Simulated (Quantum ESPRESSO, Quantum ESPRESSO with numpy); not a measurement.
# Band extrema and thermoelectric coefficients of KCl (Sylvite), part 3 of 3

How do electrons and holes move in KCl (Sylvite)? Find the band edges, their curvature and the transport coefficients against doping.

Quantum ESPRESSO 7.5; DFT PBEsol, scalar-relativistic, plane waves, PseudoDojo norm-conserving pseudopotentials.

So far, gap on the ground-state mesh (eV): step 2 (a first look on a coarse mesh) 5.03.

## Step 5: Effective masses

The curvature is taken from levels at small steps around each extremum, in 13 directions and at two step lengths.

Input file bands.in:

```
&control
  verbosity = 'high'
   calculation = 'bands'
   prefix = 'x'
   outdir = './tmp'
   pseudo_dir = './pseudo'
/
&system
  nbnd = 16
   ibrav = 0
   nat = 2
   ntyp = 2
   ecutwfc = 74.0
   occupations = 'fixed'
/
&electrons
  diago_full_acc = .true.
  diago_thr_init = 1.0d-9
   conv_thr = 1.0d-12
   mixing_beta = 0.7
   electron_maxstep = 100
/
ATOMIC_SPECIES
 K      39.0983  K.upf
 Cl     35.4500  Cl.upf
CELL_PARAMETERS angstrom
     0.000000000    3.146470000    3.146470000
     3.146470000    0.000000000    3.146470000
     3.146470000    3.146470000    0.000000000
ATOMIC_POSITIONS crystal
 K      0.000000000   0.000000000   0.000000000
 Cl     0.500000000   0.500000000   0.500000000
K_POINTS crystal
 106
   0.000000000  0.000000000  0.000000000 1
   0.000000000  0.004006210  0.004006210 1
   0.004006210  0.000000000  0.004006210 1
   0.004006210  0.004006210  0.000000000 1
   0.002832818  0.002832818  0.005665637 1
  -0.002832818  0.002832818  0.000000000 1
   0.002832818  0.005665637  0.002832818 1
  -0.002832818  0.000000000  0.002832818 1
      [... 98 more points cut here ...]
```

Run with:

```
OMP_NUM_THREADS=1 mpirun -n 4 pw.x -nk 4 -in bands.in > bands.out
```

The program printed:

```text
[banner, memory and clock lines left out]
Program PWSCF v.7.5

     Atomic positions and unit cell read from directory:
     ./tmp/x.save/

     Message from routine setup:
     using ibrav=0 with symmetry is DISCOURAGED, use correct ibrav instead

     G-vector sticks info

     bravais-lattice index     =            0
     lattice parameter (alat)  =       8.4089  a.u.
     unit-cell volume          =     420.4336 (a.u.)^3
     number of atoms/cell      =            2
     number of atomic types    =            2
     number of electrons       =        16.00
     number of Kohn-Sham states=           16
     kinetic-energy cutoff     =      74.0000  Ry
     charge density cutoff     =     296.0000  Ry
     Exchange-correlation= PBESOL
                           (   1   4  10   8   0   0   0)

     celldm(1)=   8.408867  celldm(2)=   0.000000  celldm(3)=   0.000000
     celldm(4)=   0.000000  celldm(5)=   0.000000  celldm(6)=   0.000000

     crystal axes: (cart. coord. in units of alat)
               a(1) = (   0.000000   0.707107   0.707107 )
               a(2) = (   0.707107   0.000000   0.707107 )
               a(3) = (   0.707107   0.707107   0.000000 )

     reciprocal axes: (cart. coord. in units 2 pi/alat)
               b(1) = ( -0.707107  0.707107  0.707107 )
               b(2) = (  0.707107 -0.707107  0.707107 )
               b(3) = (  0.707107  0.707107 -0.707107 )

     PseudoPot. # 1 for K  read from file:
     ./pseudo/K.upf
     Pseudo is Norm-conserving + core correction, Zval =  9.0
     Using radial grid of 2250 points,  6 beta functions with:
                l(1) =   0
                l(2) =   0
                l(3) =   1
                l(4) =   1
                l(5) =   2
                l(6) =   2

     PseudoPot. # 2 for Cl read from file:
     ./pseudo/Cl.upf
     Pseudo is Norm-conserving + core correction, Zval =  7.0
     Using radial grid of 1028 points,  6 beta functions with:
                l(1) =   0
                l(2) =   0
                l(3) =   1
                l(4) =   1
                l(5) =   2
                l(6) =   2

     atomic species   valence    mass     pseudopotential
     K                 9.00    39.09830     K ( 1.00)
     Cl                7.00    35.45000     Cl( 1.00)

     48 Sym. Ops., with inversion, found

   Cartesian axes

     site n.     atom                  positions (alat units)
         1        K      tau(   1) = (   0.0000000   0.0000000   0.0000000  )
         2        Cl     tau(   2) = (   0.7071068   0.7071068   0.7071068  )

   Crystallographic axes

     site n.     atom                  positions (cryst. coord.)
         1        K      tau(   1) = (  0.0000000  0.0000000  0.0000000  )
         2        Cl     tau(   2) = (  0.5000000  0.5000000  0.5000000  )

     number of k points=   106
                       cart. coord. in units 2pi/alat
        k(    1) = (   0.0000000   0.0000000   0.0000000), wk =   0.0188679
        k(    2) = (   0.0056656   0.0000000  -0.0000000), wk =   0.0188679
        k(    3) = (   0.0000000   0.0056656  -0.0000000), wk =   0.0188679
        k(    4) = (   0.0000000   0.0000000   0.0056656), wk =   0.0188679
        k(    5) = (   0.0040062   0.0040062  -0.0000000), wk =   0.0188679
        k(    6) = (   0.0040062  -0.0040062   0.0000000), wk =   0.0188679
        [...]

                       cryst. coord.
        k(    1) = (   0.0000000   0.0000000   0.0000000), wk =   0.0188679
        k(    2) = (  -0.0000000   0.0040062   0.0040062), wk =   0.0188679
        k(    3) = (   0.0040062  -0.0000000   0.0040062), wk =   0.0188679
        k(    4) = (   0.0040062   0.0040062   0.0000000), wk =   0.0188679
        k(    5) = (   0.0028328   0.0028328   0.0056656), wk =   0.0188679
        k(    6) = (  -0.0028328   0.0028328  -0.0000000), wk =   0.0188679
        [...]

     Dense  grid:    36085 G-vectors     FFT dimensions: (  48,  48,  48)

     Dynamical RAM for                 wfc:       1.10 MB

     Dynamical RAM for     wfc (w. buffer):       1.10 MB

     Dynamical RAM for           str. fact:       1.10 MB

     Dynamical RAM for           local pot:       0.00 MB

     Dynamical RAM for          nlocal pot:       2.48 MB

     Dynamical RAM for                qrad:       2.76 MB

     Dynamical RAM for          rho,v,vnew:       4.18 MB

     Dynamical RAM for           G-vectors:       2.34 MB

     Dynamical RAM for          h,s,v(r/c):       0.05 MB

     Dynamical RAM for          <psi|beta>:       0.01 MB

     Dynamical RAM for                 psi:       2.21 MB

     Dynamical RAM for                hpsi:       2.21 MB

     Dynamical RAM for      wfcinit/wfcrot:       2.21 MB

     The potential is recalculated from file :
     ./tmp/x.save/charge-density

     Starting wfcs are    9 randomized atomic wfcs +    7 random wfcs

     Band Structure Calculation
     Davidson diagonalization with overlap

     Computing kpt #:     1  of    27 on this pool

     Computing kpt #:     2  of    27 on this pool

     Computing kpt #:     3  of    27 on this pool

     Computing kpt #:     4  of    27 on this pool

     Computing kpt #:     5  of    27 on this pool

     Computing kpt #:     6  of    27 on this pool

     Computing kpt #:     7  of    27 on this pool

     Computing kpt #:     8  of    27 on this pool

     Computing kpt #:     9  of    27 on this pool

     Computing kpt #:    10  of    27 on this pool

     Computing kpt #:    11  of    27 on this pool

     Computing kpt #:    12  of    27 on this pool

     Computing kpt #:    13  of    27 on this pool

     Computing kpt #:    14  of    27 on this pool

     Computing kpt #:    15  of    27 on this pool

     Computing kpt #:    16  of    27 on this pool

[...]
Computing kpt #:    20  of    27 on this pool

     Computing kpt #:    21  of    27 on this pool

     Computing kpt #:    22  of    27 on this pool

     Computing kpt #:    23  of    27 on this pool

     Computing kpt #:    24  of    27 on this pool

     Computing kpt #:    25  of    27 on this pool

     Computing kpt #:    26  of    27 on this pool

     Computing kpt #:    27  of    27 on this pool

     ethr =  1.00E-09,  avg # of iterations = 70.3

     End of band structure calculation

          k = 0.0000 0.0000 0.0000 (  4573 PWs)   bands (ev):

   -26.2061 -11.2523  -9.7330  -9.7330  -9.7330   0.8376   0.8376   0.8376
     5.8650   9.1176   9.1176   9.1176   9.9827   9.9827  13.5781  16.8321

          k = 0.0057 0.0000-0.0000 (  4573 PWs)   bands (ev):

   -26.2061 -11.2523  -9.7330  -9.7330  -9.7329   0.8372   0.8375   0.8375
     5.8655   9.1171   9.1181   9.1181   9.9828   9.9832  13.5790  16.8306

          k = 0.0000 0.0057-0.0000 (  4573 PWs)   bands (ev):

   -26.2061 -11.2523  -9.7330  -9.7330  -9.7329   0.8372   0.8375   0.8375
     5.8655   9.1171   9.1181   9.1181   9.9828   9.9832  13.5790  16.8306

          k = 0.0000 0.0000 0.0057 (  4573 PWs)   bands (ev):

   -26.2061 -11.2523  -9.7330  -9.7330  -9.7329   0.8372   0.8375   0.8375
     5.8655   9.1171   9.1181   9.1181   9.9828   9.9832  13.5790  16.8306

     [... levels at further points cut ...]
          k = 0.0123-0.0123-0.0123 (  4573 PWs)   bands (ev):

   -26.2060 -11.2529  -9.7330  -9.7330  -9.7322   0.8334   0.8365   0.8365
     5.8728   9.1144   9.1215   9.1215   9.9868   9.9868  13.5907  16.8105

     XML data file, pseudopotentials, collected wavefunctions
```

Run time: 22 s. Hardware: 4 MPI ranks of AMD EPYC 7R32 (Zen 2), shared host; peak memory 0.08 GiB.

This step gave:

```yaml
gap: 5.027 eV
least_direct_gap_at_the_extrema: 5.027 eV
```

Principal masses from central differences at 0.008 and 0.03 1/Å; none where several bands meet, where no mass tensor could be fitted or where the gap at the point is too small for a parabola; 0.04 and 0.08 1/Å away from Γ, extrapolated to zero step, since the plane-wave count jumps with k. Band extrema:

| band | point | k1 | k2 | k3 | valleys in the zone | degeneracy | E - E_VBM (eV) | direct gap there (eV) | m1 (m_e) | m2 (m_e) | m3 (m_e) | DOS mass of one valley (m_e) | conductivity mass (m_e) | non-parabolicity (1/eV) |
| --- | --- | --- | --- | --- | --- | --- | --- | --- | --- | --- | --- | --- | --- | --- |
| conduction | Γ | 0 | 0 | 0 | 1 | 1 | 5.027 | 5.027 | 0.439 | 0.439 | 0.439 | 0.439 | 0.439 | - |
| valence | Γ | 0 | 0 | 0 | 1 | 3 | 0 | 5.027 | - | - | - | - | - | - |

Cartesian directions of the cell. Directional masses, by row:

| band | point | branch from the edge | offset from the edge (eV) | m along 100 (m_e) | m along 010 (m_e) | m along 001 (m_e) | m along 110 (m_e) | m along 101 (m_e) | m along 011 (m_e) | m along 111 (m_e) |
| --- | --- | --- | --- | --- | --- | --- | --- | --- | --- | --- |
| conduction | Γ | 1 | 0 | 0.439 | 0.439 | 0.439 | 0.439 | 0.439 | 0.439 | 0.439 |
| valence | Γ | 1 | 0 | 4.99 | 4.99 | 4.99 | 4.98 | 4.98 | 4.98 | 3.22 |
| valence | Γ | 2 | 0 | 4.99 | 4.99 | 4.99 | 2.73 | 2.73 | 2.73 | 3.22 |
| valence | Γ | 3 | 0 | 0.692 | 0.692 | 0.692 | 0.781 | 0.781 | 0.781 | 0.816 |

The band alignment (eV, zero at the valence-band maximum):

|  | energy (eV) |
| --- | --- |
| conduction Γ | 5.03 |
| valence Γ | 0.00 |
| valence Γ | 0.00 |
| valence Γ | 0.00 |

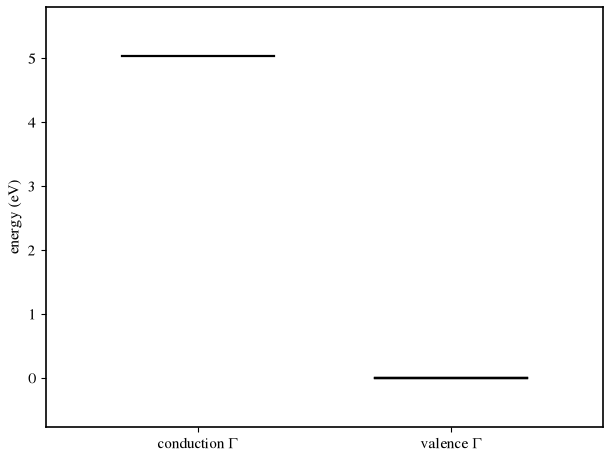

Band alignment.

The refined gap is 5.027 eV, within a few meV of the value on the ground-state mesh. The valence top is threefold here, which spin–orbit coupling would split.

## Step 6: Transport from the interpolated bands

Boltzmann transport with one relaxation time: doping only moves the chemical potential, and τ drops out of the Seebeck and Hall coefficients.

This step: DFT PBEsol, scalar-relativistic, plane waves, PseudoDojo norm-conserving pseudopotentials (Quantum ESPRESSO with numpy post-processing).

This step gave:

```
hole density-of-states mass at 300 K     : 7.04 m_e, all valleys
electron density-of-states mass at 300 K : 0.446 m_e, all valleys; rough where light
gap used                                 : 5.027 eV
```

Rigid bands, constant relaxation time; rows that the mesh does not resolve are left out; x, y and z agree. Transport, by row, the first 40 of 48 rows:

| T (K) | doping (cm^-3, + holes) | mu - E_VBM (eV) | S x (uV/K) | sigma/tau x (1/(Ω m s)) | kappa_e/tau x (W/(m K s)) | S² sigma/tau x (W/(m K² s)) | R_H, B along z (cm³/C) | Lorenz number (1e-8 V²/K²) | conductivity mass (m_e) | minority/majority carriers | mean S with tau ~ 1/DOS (uV/K) |
| --- | --- | --- | --- | --- | --- | --- | --- | --- | --- | --- | --- |
| 300 | -1.00e21 | 5.739 | -14.6 | 4.78e19 | 3.49e14 | 1.02e10 | -0.00622 | 2.43 | 0.589 | 1.80e-97 | -5.5 |
| 300 | -3.00e20 | 5.371 | -31.1 | 1.66e19 | 1.19e14 | 1.60e10 | -0.0208 | 2.4 | 0.51 | 9.20e-91 | -17.1 |
| 300 | -1.00e20 | 5.196 | -61.4 | 5.95e18 | 4.07e13 | 2.24e10 | -0.0624 | 2.28 | 0.473 | 2.40e-87 | -37.8 |
| 300 | -3.00e19 | 5.098 | -123.1 | 1.84e18 | 1.15e13 | 2.78e10 | -0.208 | 2.08 | 0.461 | 3.60e-85 | -89.8 |
| 300 | -1.00e19 | 5.047 | -200.3 | 6.17e17 | 3.61e12 | 2.47e10 | -0.626 | 1.95 | 0.457 | 7.70e-84 | -159.3 |
| 300 | -3.00e18 | 5.008 | -296.9 | 1.86e17 | 1.05e12 | 1.64e10 | -2.09 | 1.89 | 0.455 | 1.20e-82 | -251.5 |
| 300 | -1.00e18 | 4.977 | -389.4 | 6.20e16 | 3.48e11 | 9.40e9 | -6.26 | 1.87 | 0.454 | 1.20e-81 | -342.5 |
| 300 | -1.00e17 | 4.916 | -586.8 | 6.20e15 | 3.47e10 | 2.14e9 | -62.6 | 1.86 | 0.454 | 1.20e-79 | -539.2 |
| 300 | 1.00e17 | 0.2185 | 941.8 | 7.78e14 | 4.22e9 | 6.90e8 | 85.9 | 1.81 | 3.62 | 1.20e-79 | 884.5 |
| 300 | 1.00e18 | 0.159 | 743.3 | 7.78e15 | 4.22e10 | 4.30e9 | 8.59 | 1.81 | 3.62 | 1.20e-81 | 686.1 |
| 300 | 3.00e18 | 0.1305 | 648.7 | 2.33e16 | 1.27e11 | 9.82e9 | 2.86 | 1.81 | 3.62 | 1.40e-82 | 591.5 |
| 300 | 1.00e19 | 0.0993 | 545.1 | 7.77e16 | 4.23e11 | 2.31e10 | 0.859 | 1.81 | 3.63 | 1.20e-83 | 487.9 |
| 300 | 3.00e19 | 0.0705 | 450.8 | 2.33e17 | 1.27e12 | 4.73e10 | 0.286 | 1.82 | 3.63 | 1.30e-84 | 393.8 |
| 300 | 1.00e20 | 0.0382 | 348.4 | 7.73e17 | 4.24e12 | 9.38e10 | 0.086 | 1.83 | 3.65 | 1.10e-85 | 291.7 |
| 300 | 3.00e20 | 0.0063 | 257.5 | 2.29e18 | 1.28e13 | 1.52e11 | 0.0288 | 1.87 | 3.69 | 1.10e-86 | 201.7 |
| 300 | 1.00e21 | -0.0363 | 166 | 7.32e18 | 4.34e13 | 2.02e11 | 0.00874 | 1.97 | 3.85 | 6.40e-88 | 111.9 |
| 600 | -1.00e21 | 5.735 | -29.4 | 4.76e19 | 6.85e14 | 4.12e10 | -0.00623 | 2.4 | 0.592 | 1.10e-48 | -11.6 |
| 600 | -3.00e20 | 5.364 | -61.2 | 1.64e19 | 2.26e14 | 6.17e10 | -0.0208 | 2.29 | 0.514 | 4.70e-45 | -35.2 |
| 600 | -1.00e20 | 5.183 | -113.7 | 5.85e18 | 7.35e13 | 7.56e10 | -0.0625 | 2.09 | 0.482 | 4.70e-43 | -77.6 |
| 600 | -3.00e19 | 5.069 | -196.8 | 1.80e18 | 2.09e13 | 6.97e10 | -0.208 | 1.93 | 0.47 | 1.40e-41 | -153.9 |
| 600 | -1.00e19 | 4.996 | -284.5 | 6.04e17 | 6.78e12 | 4.89e10 | -0.625 | 1.87 | 0.467 | 1.80e-40 | -238.4 |
| 600 | -3.00e18 | 4.928 | -385.7 | 1.82e17 | 2.01e12 | 2.70e10 | -2.08 | 1.85 | 0.465 | 2.20e-39 | -338.1 |
| 600 | -1.00e18 | 4.87 | -479.6 | 6.06e16 | 6.69e11 | 1.39e10 | -6.25 | 1.84 | 0.465 | 2.00e-38 | -431.6 |
| 600 | -1.00e17 | 4.75 | -677.7 | 6.06e15 | 6.68e10 | 2.78e9 | -62.5 | 1.84 | 0.465 | 2.10e-36 | -629.5 |
| 600 | 1.00e17 | 0.5011 | 1044 | 6.20e14 | 6.06e9 | 6.76e8 | 93.9 | 1.63 | 4.55 | 2.10e-36 | 973.7 |
| 600 | 1.00e18 | 0.382 | 845.6 | 6.20e15 | 6.06e10 | 4.43e9 | 9.39 | 1.63 | 4.55 | 2.10e-38 | 775.3 |
| 600 | 3.00e18 | 0.3252 | 750.9 | 1.86e16 | 1.82e11 | 1.05e10 | 3.13 | 1.63 | 4.55 | 2.30e-39 | 680.7 |
| 600 | 1.00e19 | 0.2629 | 647.2 | 6.20e16 | 6.06e11 | 2.60e10 | 0.939 | 1.63 | 4.55 | 2.10e-40 | 577 |
| 600 | 3.00e19 | 0.2059 | 552.7 | 1.86e17 | 1.82e12 | 5.67e10 | 0.313 | 1.63 | 4.55 | 2.30e-41 | 482.5 |
| 600 | 1.00e20 | 0.143 | 449.5 | 6.17e17 | 6.04e12 | 1.25e11 | 0.094 | 1.63 | 4.57 | 2.00e-42 | 379.2 |
| 600 | 3.00e20 | 0.0844 | 356.3 | 1.84e18 | 1.80e13 | 2.33e11 | 0.0314 | 1.64 | 4.61 | 2.20e-43 | 286 |
| 600 | 1.00e21 | 0.016 | 257.5 | 5.93e18 | 5.88e13 | 3.93e11 | 0.0095 | 1.65 | 4.75 | 1.70e-44 | 187 |
| 900 | -1.00e21 | 5.729 | -44.1 | 4.73e19 | 9.96e14 | 9.21e10 | -0.00624 | 2.34 | 0.596 | 3.00e-32 | -18.2 |
| 900 | -3.00e20 | 5.353 | -89 | 1.62e19 | 3.18e14 | 1.29e11 | -0.0208 | 2.17 | 0.521 | 1.30e-29 | -54.1 |
| 900 | -1.00e20 | 5.16 | -154.6 | 5.72e18 | 1.03e14 | 1.37e11 | -0.0626 | 2 | 0.492 | 4.60e-28 | -111.6 |
| 900 | -3.00e19 | 5.024 | -245.6 | 1.76e18 | 2.98e13 | 1.06e11 | -0.209 | 1.89 | 0.482 | 8.90e-27 | -198.2 |
| 900 | -1.00e19 | 4.926 | -336.3 | 5.89e17 | 9.80e12 | 6.66e10 | -0.626 | 1.85 | 0.478 | 9.40e-26 | -287.2 |
| 900 | -3.00e18 | 4.828 | -438.7 | 1.77e17 | 2.92e12 | 3.41e10 | -2.09 | 1.83 | 0.477 | 1.10e-24 | -388.8 |
| 900 | -1.00e18 | 4.741 | -532.9 | 5.91e16 | 9.73e11 | 1.68e10 | -6.26 | 1.83 | 0.477 | 1.00e-23 | -482.9 |
| 900 | -1.00e17 | 4.562 | -731.2 | 5.91e15 | 9.72e10 | 3.16e9 | -62.6 | 1.83 | 0.477 | 1.00e-21 | -681 |

Mean of the diagonal. Table of Seebeck coefficient by p-type doping:

| p-type doping (cm^-3) | 300 K (μV/K) | 600 K (μV/K) | 900 K (μV/K) |
| --- | --- | --- | --- |
| 1.0e17 | 942 | 1044 | 1098 |
| 1.0e18 | 743 | 846 | 900 |
| 3.0e18 | 649 | 751 | 805 |
| 1.0e19 | 545 | 647 | 701 |
| 3.0e19 | 451 | 553 | 607 |
| 1.0e20 | 348 | 450 | 503 |
| 3.0e20 | 258 | 356 | 409 |
| 1.0e21 | 166 | 258 | 308 |

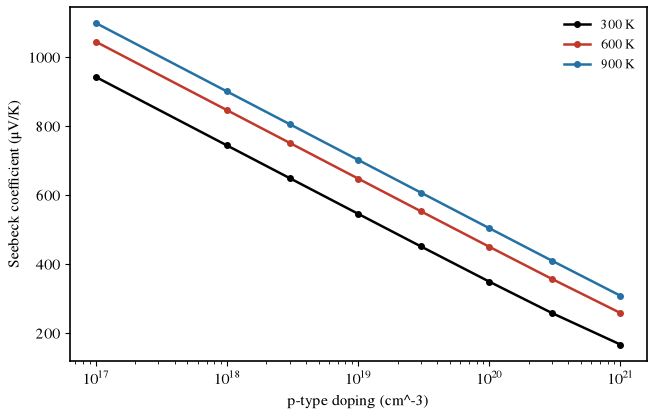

Seebeck coefficient, plotted against p-type doping.

The density of states has structure finer than the step of the table below, so its rows give means over 0.5 eV, whole bins alone (the curve runs from -1.5 to 6.5 eV). Peaks (eV: height): -0.74: 7.08, -0.34: 21.5.

Table of density of states by energy, zero at the valence-band maximum; means over each step:

| energy (eV) | density of states (states/eV/cell) |
| --- | --- |
| -1.0 | 1.95 |
| -0.5 | 7.66 |
| 0.0 | 2.39 |
| 0.5 | 0 |
| 1.0 | 0 |
| 1.5 | 0 |
| 2.0 | 0 |
| 2.5 | 0 |
| 3.0 | 0 |
| 3.5 | 0 |
| 4.0 | 0 |
| 4.5 | 0 |
| 5.0 | 0.0188 |
| 5.5 | 0.109 |
| 6.0 | 0.203 |

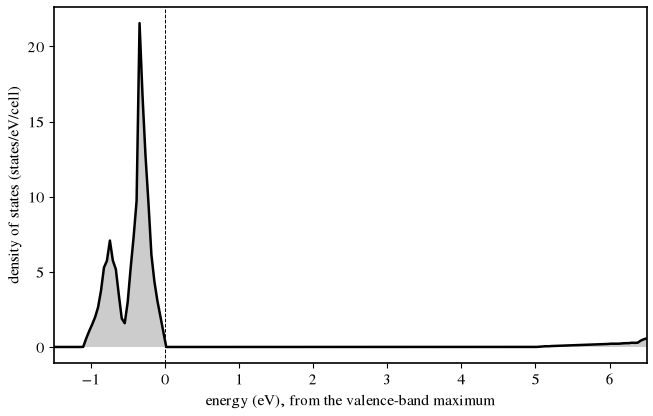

Density of states, plotted against energy.

Settings: bands on 18×18×18 points, 1247 star functions (5 a point), sums on 108×108×108; no shift of the gap.

The thermal density-of-states mass of electrons, 0.45 mₑ, agrees with 0.44 mₑ from the curvature and the valley count.

## Step 7: Summary of results

| Property | Result |
| --- | --- |
| gap | 5.027 eV, direct |
| valence-band maximum | Γ |
| conduction-band minimum | Γ |
| electron masses (mₑ) | 0.439, 0.439, 0.439 |
| hole masses along [100], from the top branch down (mₑ) | 4.99, 4.99, 0.692 |
| hole masses along [111], from the top branch down (mₑ) | 3.22, 3.22, 0.816 |
| Seebeck coefficient at 300 K, n-type 1e19 cm⁻³ (x, y, z) | -200, -200, -200 µV/K |
| Seebeck coefficient at 300 K, p-type 1e19 cm⁻³ (x, y, z) | 545, 545, 545 µV/K |

**Reading.** KCl (Sylvite) has a direct gap of 5.03 eV at this level, from Γ to Γ, with conductivity masses of 0.44 mₑ (from the curvature) for electrons and 3.6 mₑ (thermal average) for holes. The conduction valley is nearly isotropic. The valence top is 3-fold degenerate, so holes have several branches whose masses depend on direction. At 1e20 cm⁻³ and 300 K the power factor over τ is larger for holes, by a factor of 4.2; equal relaxation times are assumed, which favours heavy bands. Between 1e17 and 1e18 cm⁻³ the Seebeck coefficient of holes falls by 198 µV/K, the (k/e) ln 10 = 198 µV/K a decade of a non-degenerate gas. Holes in wide-gap halides tend to trap themselves and hop, and such crystals are hard to dope, so the p-type rows are formal. Semilocal functionals usually give gaps that are too small, and light masses that are too light along with them. Without spin–orbit coupling the valence top is threefold; the coupling would split off one band and change the heavy-hole masses.

[Launcher and loader lines and one remark on files are left out of these logs.]

[Logs are printed without paths, hosts, clocks, repeated set-up lines and the standing remarks that a program may print on its own settings, such as how far it seeks lower states.]

[Hosts, paths, dates, database ids (printed as entryN), source tags and the programs' standing remarks are cut or masked in the printed files.]
